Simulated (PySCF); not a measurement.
**C2H5NO2 (SMILES N/C(O)=C\O): CAM-B3LYP/cc-pVDZ**

What is the vertical ionisation energy of C2H5NO2 at CAM-B3LYP/cc-pVDZ? Input form: a Python script.

The results are computed with PySCF 2.14.0.

2 further runs of the same task are left out: 2 set aside as unsound or not needed.

## 1. Starting point

C2H5NO2 has 10 atoms, charge 0, and is taken as a singlet. SMILES: `N/C(O)=C\O`. The coordinates come from a PBE0-D4/def2-TZVP relaxation. This is one conformer, not always the lowest.

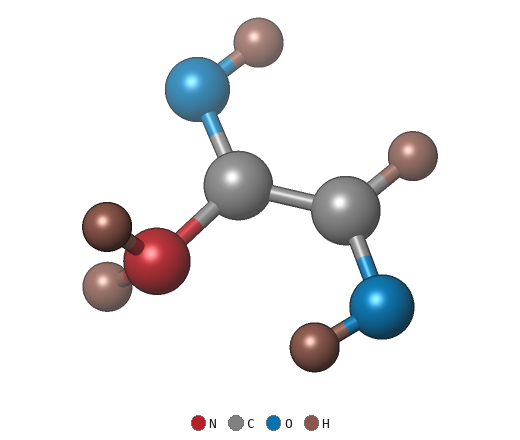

The structure, seen from a chosen angle (nitrogen red, carbon grey, oxygen blue, hydrogen brown).

## 2. The energy at CAM-B3LYP/cc-pVDZ

calc.py

```python
from pyscf import gto, dft

mol = gto.M(
    atom='''
N      1.184291     2.189437     0.184815
C      0.058015    -0.038361    -0.719608
O      0.111305    -0.326167    -3.297005
C     -0.950721    -1.667872     0.912360
O     -0.951477    -1.290872     3.448561
H      0.316151     3.747894    -0.515706
H      3.034900     2.287136    -0.303490
H     -0.692207    -1.894828    -3.745059
H     -1.848530    -3.418515     0.345820
H     -0.104691     0.315395     3.694415
''',
    max_memory=1860,
    unit='bohr',
    basis='cc-pvdz',
    verbose=4,
)

myscf = dft.RKS(mol, xc='cam-b3lyp')
myscf.grids.level = 5
myscf.conv_tol = 1e-10
myscf.kernel()
if not myscf.converged:
    myscf = myscf.newton().run(myscf.mo_coeff, myscf.mo_occ)

e_tot = myscf.e_tot
print('E = %.10f Eh' % e_tot)
```

Run with:

```console
$ OMP_NUM_THREADS=1 python calc.py
```

Log:

```text
PySCF version 2.14.0

[INPUT] num. atoms = 10
[INPUT] num. electrons = 40
[INPUT] charge = 0
[INPUT] spin (= nelec alpha-beta = 2S) = 0
[INPUT] symmetry False subgroup None
[INPUT] Mole.unit = bohr
[INPUT] Symbol           X                Y                Z      unit          X                Y                Z       unit  Magmom
[INPUT]  1 N      0.626699808298   1.158600165145   0.097799886236 AA    1.184291000000   2.189437000000   0.184815000000 Bohr   0.0
[INPUT]  2 C      0.030700215892  -0.020299766988  -0.380800154396 AA    0.058015000000  -0.038361000000  -0.719608000000 Bohr   0.0
[INPUT]  3 O      0.058900069461  -0.172600143354  -1.744699910289 AA    0.111305000000  -0.326167000000  -3.297005000000 Bohr   0.0
[INPUT]  4 C     -0.503099887143  -0.882599853132   0.482800120155 AA   -0.950721000000  -1.667872000000   0.912360000000 Bohr   0.0
[INPUT]  5 O     -0.503499945115  -0.683100044615   1.824899891667 AA   -0.951477000000  -1.290872000000   3.448561000000 Bohr   0.0
[INPUT]  6 H      0.167299904410   1.983300093744  -0.272899862735 AA    0.316151000000   3.747894000000  -0.515706000000 Bohr   0.0
[INPUT]  7 H      1.605999917421   1.210300249475  -0.160599991742 AA    3.034900000000   2.287136000000  -0.303490000000 Bohr   0.0
[INPUT]  8 H     -0.366300169639  -1.002699796213  -1.981799876351 AA   -0.692207000000  -1.894828000000  -3.745059000000 Bohr   0.0
[INPUT]  9 H     -0.978199949702  -1.809000233188   0.183000063080 AA   -1.848530000000  -3.418515000000   0.345820000000 Bohr   0.0
[INPUT] 10 H     -0.055400091388   0.166899846438   1.955000225681 AA   -0.104691000000   0.315395000000   3.694415000000 Bohr   0.0

nuclear repulsion = 179.72298461218
number of shells = 40
number of NR pGTOs = 165
number of NR cGTOs = 95
basis = cc-pvdz
ecp = {}

******** <class 'pyscf.dft.rks.RKS'> ********
method = RKS
initial guess = minao
damping factor = 0
level_shift factor = 0
DIIS = <class 'pyscf.scf.diis.CDIIS'>
diis_start_cycle = 1
diis_space = 8
diis_damp = 0
SCF conv_tol = 1e-10
SCF conv_tol_grad = None
SCF max_cycles = 50
direct_scf = True
direct_scf_tol = 1e-13
XC library pyscf.dft.libxc version 7.0.0
    S. Lehtola, C. Steigemann, M. J.T. Oliveira, and M. A.L. Marques.,  SoftwareX 7, 1–5 (2018)
XC functionals = cam-b3lyp
    T. Yanai, D. P. Tew, and N. C. Handy.,  Chem. Phys. Lett. 393, 51 (2004)
radial grids:
    Treutler-Ahlrichs [JCP 102, 346 (1995); DOI:10.1063/1.469408] (M4) radial grids

becke partition: Becke, JCP 88, 2547 (1988); DOI:10.1063/1.454033
pruning grids: <function nwchem_prune>
grids dens level: 5
symmetrized grids: False
atomic radii adjust function: <function treutler_atomic_radii_adjust>
small_rho_cutoff = 0
Set gradient conv threshold to 1e-05
Initial guess from minao.
tot grids = 331728
init E= -285.098429600103
  HOMO = -0.22878463785564  LUMO = 0.0238322044320909  gap/eV = 6.87405
cycle= 1 E= -284.162492602714  delta_E= 0.936  |g|= 0.802  |ddm|= 3.05
  HOMO = -0.179790721524348  LUMO = 0.0950076573781717  gap/eV = 7.47764
cycle= 2 E= -284.127368837695  delta_E= 0.0351  |g|= 0.942  |ddm|=  1.3
  HOMO = -0.238558560864301  LUMO = 0.0928103727224245  gap/eV = 9.01701
cycle= 3 E= -284.282898874601  delta_E= -0.156  |g|= 0.0775  |ddm|= 0.711
  HOMO = -0.248614392446873  LUMO = 0.0923820430712579  gap/eV = 9.27899
cycle= 4 E= -284.283952259964  delta_E= -0.00105  |g|= 0.0341  |ddm|= 0.078
  HOMO = -0.246412931502217  LUMO = 0.0944728855368471  gap/eV = 9.27598
cycle= 5 E= -284.284182433634  delta_E= -0.00023  |g|= 0.00969  |ddm|= 0.0345
  HOMO = -0.245709927497069  LUMO = 0.0942230745895412  gap/eV = 9.25005
cycle= 6 E= -284.284201076417  delta_E= -1.86e-05  |g|= 0.00382  |ddm|= 0.0104
  HOMO = -0.246075645910868  LUMO = 0.0942157862687645  gap/eV = 9.25980
cycle= 7 E= -284.284204231635  delta_E= -3.16e-06  |g|= 0.000586  |ddm|= 0.00342
  HOMO = -0.246159409741486  LUMO = 0.0942067092233558  gap/eV = 9.26183
cycle= 8 E= -284.284204318702  delta_E= -8.71e-08  |g|= 0.000326  |ddm|= 0.000911
  HOMO = -0.246131569270382  LUMO = 0.0942122760676107  gap/eV = 9.26123
cycle= 9 E= -284.284204344737  delta_E= -2.6e-08  |g|= 4.2e-05  |ddm|= 0.0004
  HOMO = -0.246131929574571  LUMO = 0.0942133471655517  gap/eV = 9.26127
cycle= 10 E= -284.28420434541  delta_E= -6.73e-10  |g|= 2.58e-05  |ddm|= 0.000106
  HOMO = -0.246132494620411  LUMO = 0.0942135569341396  gap/eV = 9.26129
cycle= 11 E= -284.284204345542  delta_E= -1.33e-10  |g|= 7.13e-06  |ddm|= 2.27e-05
  HOMO = -0.246132783529774  LUMO = 0.0942137824559901  gap/eV = 9.26130
cycle= 12 E= -284.284204345557  delta_E= -1.42e-11  |g|= 3.53e-06  |ddm|= 1.01e-05
  HOMO = -0.246132438265537  LUMO = 0.0942138669671908  gap/eV = 9.26129
Extra cycle  E= -284.284204345558  delta_E= -1.71e-12  |g|= 4.28e-06  |ddm|= 5.73e-06
converged SCF energy = -284.284204345558
E = -284.2842043456 Eh
```

It took 42 s on 1 thread of Arm Neoverse V1, shared host; peak memory 0.48 GiB.

## 3. The doublet cation at the same level

calc.py

```python
from pyscf import gto, dft

mol = gto.Mole()
mol.atom = '''
N      1.184291     2.189437     0.184815
C      0.058015    -0.038361    -0.719608
O      0.111305    -0.326167    -3.297005
C     -0.950721    -1.667872     0.912360
O     -0.951477    -1.290872     3.448561
H      0.316151     3.747894    -0.515706
H      3.034900     2.287136    -0.303490
H     -0.692207    -1.894828    -3.745059
H     -1.848530    -3.418515     0.345820
H     -0.104691     0.315395     3.694415
'''
mol.spin = 1
mol.unit = 'bohr'
mol.max_memory = 1860
mol.verbose = 3
mol.basis = 'cc-pvdz'
mol.charge = 1
mol.build()

mf = dft.UKS(mol, xc='cam-b3lyp')
mf.grids.level = 5
mf.conv_tol = 1e-10
mf.kernel()
if not mf.converged:
    mf = mf.newton().run(mf.mo_coeff, mf.mo_occ)

energy = mf.e_tot
print('E(%s) = %.9f' % ('CAM-B3LYP', energy))
```

Run with:

```console
$ OMP_NUM_THREADS=1 python calc.py
```

Log:

```text
converged SCF energy = -283.994348803463  <S^2> = 0.75540743  2S+1 = 2.0054001
E(CAM-B3LYP) = -283.994348803
```

It took 80 s on 1 thread of Arm Neoverse V1, shared host; peak memory 0.5 GiB.

## 4. Results

At CAM-B3LYP/cc-pVDZ:

| quantity | value |
| --- | --- |
| singlet C2H5NO2: total energy | -284.28420 Eh |
| singlet C2H5NO2: dipole moment | 1.58 D |
| singlet C2H5NO2: HOMO energy | -6.70 eV |
| singlet C2H5NO2: LUMO energy | 2.56 eV |
| singlet C2H5NO2: HOMO–LUMO gap | 9.26 eV |
| doublet cation: total energy | -283.99435 Eh |
| doublet cation: HOMO energy (highest over α and β) | -14.96 eV |
| doublet cation: LUMO energy (lowest over α and β) | -9.08 eV |
| doublet cation: ⟨S²⟩ | 0.755 |
| vertical ionisation energy (to the doublet cation) | 7.887 eV |

Removing an electron at fixed nuclei costs 7.89 eV (182 kcal/mol). −ε(HOMO) before ionisation, 6.70 eV, is 1.19 eV below this ionisation energy. Mulliken charges (singlet C2H5NO2) run from -0.19 on O3 to +0.14 on H8. Mulliken charges (doublet cation) run from -0.15 on N1 to +0.24 on C4.
